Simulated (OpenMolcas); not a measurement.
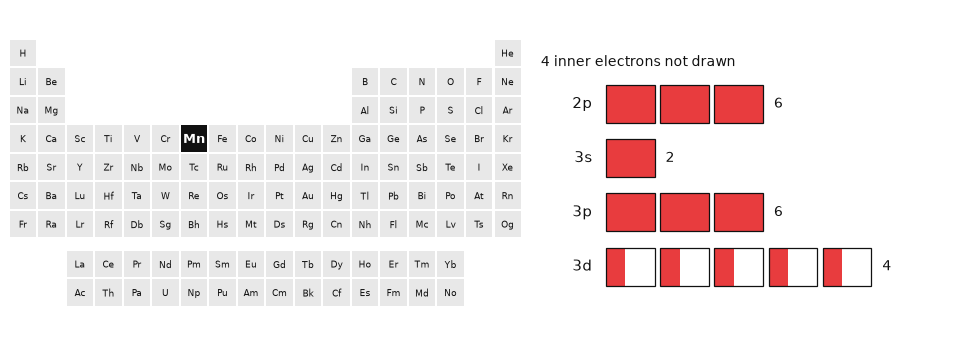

Left, the place of manganese in the periodic table; right, the outer shells of the leading configuration of the lowest level: a box for each of the 2l + 1 orbitals, shaded by the share of the shell that is filled, with the electron count at the right.

## Multiconfigurational calculation: Mn³⁺ (part 1 of 2)

- system: Mn³⁺, among 6 point charges of −2.2 e at 1.58 Å, octahedron (Oh), whose field is part of the energies.
- method: state-averaged CASSCF, active space 4 electrons in the shell 3d, basis ANO-RCC-VDZP, DKH2 scalar Hamiltonian, spin-orbit coupling by RASSI with atomic mean-field integrals (OpenMolcas)

### Key numbers

- outcome: converged
- energy of the lowest spin-free term: −1168.72199 hartree
- energy of the lowest spin-orbit level: −1168.72222 hartree
- largest spread among components of a term: 0.0 cm⁻¹
- hardware: 1 CPU thread, shared host
- wall time: 26 s

### Remarks

Without dynamic correlation the splittings between terms come out too large, often by 20 to 50 %. Caveats: orbital doublet at a regular site, Jahn-Teller distortion not allowed for; point charges lack covalency, field too small at true ligand charges; small active space favours high spin, ground spin may be wrong.

### Input file
```
&GATEWAY
Coord
1

Mn 0.0 0.0 0.0
Basis=ANO-RCC-VDZP
Group=XYZ
NoMove
AngMom=0.0 0.0 0.0
AMFI
XField
3 Angstrom 0
1.580000 0.000000 0.000000 -2.200000
0.000000 1.580000 0.000000 -2.200000
0.000000 0.000000 1.580000 -2.200000
&SEWARD
&RASSCF
FileOrb=start.orb
Symmetry=1
Spin=5
nActEl=4 0 0
Inactive=3 6
Ras2=5 0
CIRoot=5 5 1
SDav=5
CIMx=300
Iter=120 100
PrWF=0.3
OrbListing=Nothing
MaxOrb=0
SupSym
1
10 4 5 6 7 8 11 12 13 14 15
0
>>> COPY $Project.JobIph JOB001
&RASSCF
FileOrb=start.orb
Symmetry=1
Spin=3
nActEl=4 0 0
Inactive=3 6
Ras2=5 0
CIRoot=45 45 1
SDav=45
CIMx=300
Iter=120 100
PrWF=0.3
OrbListing=Nothing
MaxOrb=0
SupSym
1
10 4 5 6 7 8 11 12 13 14 15
0
>>> COPY $Project.JobIph JOB002
&RASSCF
FileOrb=start.orb
Symmetry=1
Spin=1
nActEl=4 0 0
Inactive=3 6
Ras2=5 0
CIRoot=50 50 1
SDav=50
CIMx=300
Iter=120 100
PrWF=0.3
OrbListing=Nothing
MaxOrb=0
SupSym
1
10 4 5 6 7 8 11 12 13 14 15
0
>>> COPY $Project.JobIph JOB003
&RASSI
NrOfJobIphs=3 5 45 50
1 2 3 4 5
1 2 3 4 5 6 7 8 9 10 11 12 13 14 15 16 17 18 19 20 21 22 23 24 25 26 27
28 29 30 31 32 33 34 35 36 37 38 39 40 41 42 43 44 45
1 2 3 4 5 6 7 8 9 10 11 12 13 14 15 16 17 18 19 20 21 22 23 24 25 26 27
28 29 30 31 32 33 34 35 36 37 38 39 40 41 42 43 44 45 46 47 48 49 50
IphNames
JOB001
JOB002
JOB003
EJob
SpinOrbit
DIPRint=1.0
SOCoupling=1000.0
Subsets=2
Property=9
'ANGMOM' 1 'ANGMOM' 2 'ANGMOM' 3 'MLTPL  1' 1 'MLTPL  1' 2 'MLTPL  1' 3
'AMFI' 1 'AMFI' 2 'AMFI' 3
SOProperty=3
'ANGMOM' 1 'ANGMOM' 2 'ANGMOM' 3
```

The file start.orb holds starting orbitals from an earlier step. A driver script formed the levels outside the program, from RASSI's spin-orbit matrix and the active-space energies, averaged over the components of each term or state.

Command:
```bash
OMP_NUM_THREADS=1 MOLCAS_MEM=1689 MOLCAS_PROJECT=a pymolcas a.inp > a.log  # once for each step of the input, in one work folder
```

### The program's output (extracts)
```
--- SEWARD ---
Basis set label: MN.ANO-RCC...5S4P2D1F.

      Electronic valence basis set:
      ------------------
      Associated Effective Charge  25.000000 au
      Associated Actual Charge     25.000000 au
      Nuclear Model: Point charge

      Shell  nPrim  nBasis  Cartesian Spherical Contaminant
         s      21       5        X
         p      15       4        X
         d      10       2                 X
         f       6       1                 X
                  Relativistic Douglas-Kroll-Hess integrals:
                    - DKH order of Hamiltonian: 2
                    - DKH order of Properties : 0
                  Atomic mean-field integrals
--- RASSCF ---
Wave function specifications:
      -----------------------------

      Number of closed shell electrons          18
      Number of electrons in active shells       4
      Max number of holes in RAS1 space          0
      Max nr of electrons in RAS3 space          0
      Number of inactive orbitals                9
      Number of active orbitals                  5
      Number of secondary orbitals              20
      Spin quantum number                      2.0
      State symmetry                             1
Orbital specifications:
      -----------------------

      Symmetry species                           1   2
                                                ag  au
      Frozen orbitals                            0   0
      Inactive orbitals                          3   6
      Active orbitals                            5   0
      RAS1 orbitals                              0   0
      RAS2 orbitals                              5   0
      RAS3 orbitals                              0   0
      Secondary orbitals                         7  13
      Deleted orbitals                           0   0
      Number of basis functions                 15  19
      Number of CSFs                             5
      Number of root(s) required                 5
      Iter CI   SX   CI       RASSCF       Energy    max ROT     max BLB   max BLB  Level Ln srch  Step   QN
          iter iter root      energy       change     param      element    value   shift minimum  type update
 Nr of preliminary CI iterations:   1
      Total energies have been shifted. Add                -1000.00 au
        1   1    7    0  -168.53644605    0.00E+00  -2.08E-01*   5  11 2 -3.37E-01*  0.00   0.00    SX    NO
        2   1    7    0  -168.65875678   -1.22E-01*  1.15E-01*   4  10 2  2.23E-01*  0.00   0.00    SX    NO
        3   1    7    0  -168.67156594   -1.28E-02* -8.29E-02    5  11 2 -1.32E-01*  0.00   0.00    SX    NO
        4   1    7    0  -168.68156090   -9.99E-03*  5.76E-02    4  10 2  1.00E-01*  0.00   0.00    SX    NO
        5   1    7    0  -168.68463452   -3.07E-03* -2.28E-02    5  11 2 -7.12E-02*  0.00   0.56    LS   YES
        6   1    5    0  -168.68953181   -4.90E-03* -3.82E-03    7  14 1  3.98E-03*  0.00   1.10    QN   YES
        7   1    5    0  -168.68958822   -5.64E-05* -6.51E-05    6  12 2  7.95E-04*  0.00   0.99    QN   YES
        8   1    4    0  -168.68958850   -2.74E-07* -1.22E-05    4  10 2  8.93E-05   0.00   1.14    QN   YES
        9   1    3    0  -168.68958850   -4.49E-09   2.02E-07    3   9 1 -1.07E-06   0.00   1.00    QN   YES
      Convergence after  9 iterations
       10   1    3    0  -168.68958850   -9.09E-13   2.02E-07    4  10 2 -1.49E-07   0.00   1.00    QN   YES
      Natural orbitals and occupation numbers for root  1
      sym 1:   1.000000   1.000000   0.000000   1.000000   1.000000
      Natural orbitals and occupation numbers for root  2
      sym 1:   1.000000   1.000000   1.000000   1.000000   0.000000
      Natural orbitals and occupation numbers for root  3
      sym 1:   1.000000   1.000000   1.000000   0.000000   1.000000
::    RASSCF root number  1 Total energy:  -1168.72199254
::    RASSCF root number  2 Total energy:  -1168.72199254
::    RASSCF root number  3 Total energy:  -1168.66798581
::    RASSCF root number  4 Total energy:  -1168.66798581
::    RASSCF root number  5 Total energy:  -1168.66798581
--- RASSCF ---
Wave function specifications:
      -----------------------------

      Number of closed shell electrons          18
      Number of electrons in active shells       4
      Max number of holes in RAS1 space          0
      Max nr of electrons in RAS3 space          0
      Number of inactive orbitals                9
      Number of active orbitals                  5
      Number of secondary orbitals              20
      Spin quantum number                      1.0
      State symmetry                             1
Orbital specifications:
      -----------------------

      Symmetry species                           1   2
                                                ag  au
      Frozen orbitals                            0   0
      Inactive orbitals                          3   6
      Active orbitals                            5   0
      RAS1 orbitals                              0   0
      RAS2 orbitals                              5   0
      RAS3 orbitals                              0   0
      Secondary orbitals                         7  13
      Deleted orbitals                           0   0
      Number of basis functions                 15  19
      Number of CSFs                            45
      Number of root(s) required                45
      Iter CI   SX   CI       RASSCF       Energy    max ROT     max BLB   max BLB  Level Ln srch  Step   QN
          iter iter root      energy       change     param      element    value   shift minimum  type update
 Nr of preliminary CI iterations:   1
      Total energies have been shifted. Add                -1000.00 au
        1   1    4    0  -168.52870891    0.00E+00   2.45E-02    6  13 1 -1.73E-02*  0.00   0.00    SX    NO
        2   1    6    0  -168.52960407   -8.95E-04* -1.42E-02    6  10 2 -2.72E-02*  0.00   0.00    SX    NO
        3   1    6    0  -168.52983169   -2.28E-04*  1.16E-02    6  10 2  1.75E-02*  0.00   0.00    SX    NO
        4   1    6    0  -168.52994897   -1.17E-04*  8.81E-03    6  10 2 -1.39E-02*  0.00   0.00    SX    NO
        5   1    6    0  -168.53002280   -7.38E-05*  3.75E-03    6  10 2  1.06E-02*  0.00   0.57    LS   YES
        6   1    4    0  -168.53012425   -1.01E-04*  4.57E-05    6  10 2  1.90E-04*  0.00   1.02    QN   YES
        7   1    3    0  -168.53012428   -2.33E-08*  4.07E-07    6  10 2  4.20E-06   0.00   1.01    QN   YES
        8   1    2    0  -168.53012428   -5.00E-12   8.94E-08    6  10 2  3.63E-07   0.00   2.50    QN   YES
      Convergence after  8 iterations
        9   1    2    0  -168.53012428   -1.36E-12   8.94E-08    6   7 2  2.56E-08   0.00   2.50    QN   YES
      Natural orbitals and occupation numbers for root  1
      sym 1:   0.063048   1.915124   0.985447   1.011892   0.024490
      Natural orbitals and occupation numbers for root  2
      sym 1:   1.003251   0.996103   0.073443   1.902094   0.025109
      Natural orbitals and occupation numbers for root  3
      sym 1:   0.985380   1.916008   0.024834   1.011850   0.061928
::    RASSCF root number  1 Total energy:  -1168.65827914
::    RASSCF root number  2 Total energy:  -1168.65827914
::    RASSCF root number  3 Total energy:  -1168.65827914
::    RASSCF root number  4 Total energy:  -1168.61467834
::    RASSCF root number  5 Total energy:  -1168.61467834
::    RASSCF root number  6 Total energy:  -1168.61340543
::    RASSCF root number  7 Total energy:  -1168.61340543
::    RASSCF root number  8 Total energy:  -1168.61340543
::    RASSCF root number  9 Total energy:  -1168.60913580
::    RASSCF root number 10 Total energy:  -1168.60913580
::    RASSCF root number 11 Total energy:  -1168.60913580
::    RASSCF root number 12 Total energy:  -1168.59797687
::    RASSCF root number 13 Total energy:  -1168.59541995
::    RASSCF root number 14 Total energy:  -1168.57426123
::    RASSCF root number 15 Total energy:  -1168.57426123
::    RASSCF root number 16 Total energy:  -1168.56627984
::    RASSCF root number 17 Total energy:  -1168.56627984
::    RASSCF root number 18 Total energy:  -1168.56627984
::    RASSCF root number 19 Total energy:  -1168.55643764
::    RASSCF root number 20 Total energy:  -1168.55643764
::    RASSCF root number 21 Total energy:  -1168.55643764
::    RASSCF root number 22 Total energy:  -1168.54723751
::    RASSCF root number 23 Total energy:  -1168.54723751
::    RASSCF root number 24 Total energy:  -1168.54723751
::    RASSCF root number 25 Total energy:  -1168.52585432
::    RASSCF root number 26 Total energy:  -1168.52585432
::    RASSCF root number 27 Total energy:  -1168.52105866
::    RASSCF root number 28 Total energy:  -1168.52105866
::    RASSCF root number 29 Total energy:  -1168.52105866
::    RASSCF root number 30 Total energy:  -1168.51559105
--- RASSCF ---
Wave function specifications:
      -----------------------------

      Number of closed shell electrons          18
      Number of electrons in active shells       4
      Max number of holes in RAS1 space          0
      Max nr of electrons in RAS3 space          0
      Number of inactive orbitals                9
      Number of active orbitals                  5
      Number of secondary orbitals              20
      Spin quantum number                      0.0
      State symmetry                             1
Orbital specifications:
      -----------------------

      Symmetry species                           1   2
                                                ag  au
      Frozen orbitals                            0   0
      Inactive orbitals                          3   6
      Active orbitals                            5   0
      RAS1 orbitals                              0   0
      RAS2 orbitals                              5   0
      RAS3 orbitals                              0   0
      Secondary orbitals                         7  13
      Deleted orbitals                           0   0
      Number of basis functions                 15  19
      Number of CSFs                            50
      Number of root(s) required                50
      Iter CI   SX   CI       RASSCF       Energy    max ROT     max BLB   max BLB  Level Ln srch  Step   QN
          iter iter root      energy       change     param      element    value   shift minimum  type update
 Nr of preliminary CI iterations:   1
      Total energies have been shifted. Add                -1000.00 au
        1   1    4    0  -168.45109874    0.00E+00   8.98E-03    8  15 1 -8.64E-03*  0.00   0.00    SX    NO
        2   1    6    0  -168.45132272   -2.24E-04*  5.38E-03    4  11 2 -1.21E-02*  0.00   0.00    SX    NO
        3   1    6    0  -168.45137658   -5.39E-05* -4.42E-03    4  11 2  7.80E-03*  0.00   0.00    SX    NO
        4   1    6    0  -168.45140603   -2.94E-05* -3.39E-03    4  11 2 -6.23E-03*  0.00   0.00    SX    NO
        5   1    6    0  -168.45142424   -1.82E-05* -1.46E-03    4  11 2  4.80E-03*  0.00   0.56    LS   YES
        6   1    4    0  -168.45145087   -2.66E-05* -1.16E-05    4  11 2  3.50E-05   0.00   1.01    QN   YES
        7   1    3    0  -168.45145088   -1.65E-09  -2.00E-07    3   9 1  1.13E-06   0.00   1.01    QN   YES
      Convergence after  7 iterations
        8   1    3    0  -168.45145088   -3.64E-12  -2.00E-07    3   9 1  1.71E-07   0.00   1.01    QN   YES
      Natural orbitals and occupation numbers for root  1
      sym 1:   0.026359   1.878164   1.051280   0.944930   0.099266
      Natural orbitals and occupation numbers for root  2
      sym 1:   1.044920   0.950792   0.026267   1.878672   0.099349
      Natural orbitals and occupation numbers for root  3
      sym 1:   1.836001   0.997705   0.113190   0.996663   0.056441
::    RASSCF root number  1 Total energy:  -1168.60540960
::    RASSCF root number  2 Total energy:  -1168.60540960
::    RASSCF root number  3 Total energy:  -1168.60540960
::    RASSCF root number  4 Total energy:  -1168.59952339
::    RASSCF root number  5 Total energy:  -1168.59952339
::    RASSCF root number  6 Total energy:  -1168.57412186
::    RASSCF root number  7 Total energy:  -1168.56263904
::    RASSCF root number  8 Total energy:  -1168.56234144
::    RASSCF root number  9 Total energy:  -1168.56234144
::    RASSCF root number 10 Total energy:  -1168.56234144
::    RASSCF root number 11 Total energy:  -1168.55327767
::    RASSCF root number 12 Total energy:  -1168.55327767
::    RASSCF root number 13 Total energy:  -1168.55327767
::    RASSCF root number 14 Total energy:  -1168.53127838
::    RASSCF root number 15 Total energy:  -1168.53127838
::    RASSCF root number 16 Total energy:  -1168.50867411
::    RASSCF root number 17 Total energy:  -1168.50867411
::    RASSCF root number 18 Total energy:  -1168.50867411
::    RASSCF root number 19 Total energy:  -1168.49802906
::    RASSCF root number 20 Total energy:  -1168.49802906
::    RASSCF root number 21 Total energy:  -1168.49533241
::    RASSCF root number 22 Total energy:  -1168.47311480
::    RASSCF root number 23 Total energy:  -1168.47311480
::    RASSCF root number 24 Total energy:  -1168.47311480
::    RASSCF root number 25 Total energy:  -1168.47003848
::    RASSCF root number 26 Total energy:  -1168.47003848
::    RASSCF root number 27 Total energy:  -1168.47003848
::    RASSCF root number 28 Total energy:  -1168.45037816
::    RASSCF root number 29 Total energy:  -1168.44605653
::    RASSCF root number 30 Total energy:  -1168.44605653
```

(Continued in part 2.)
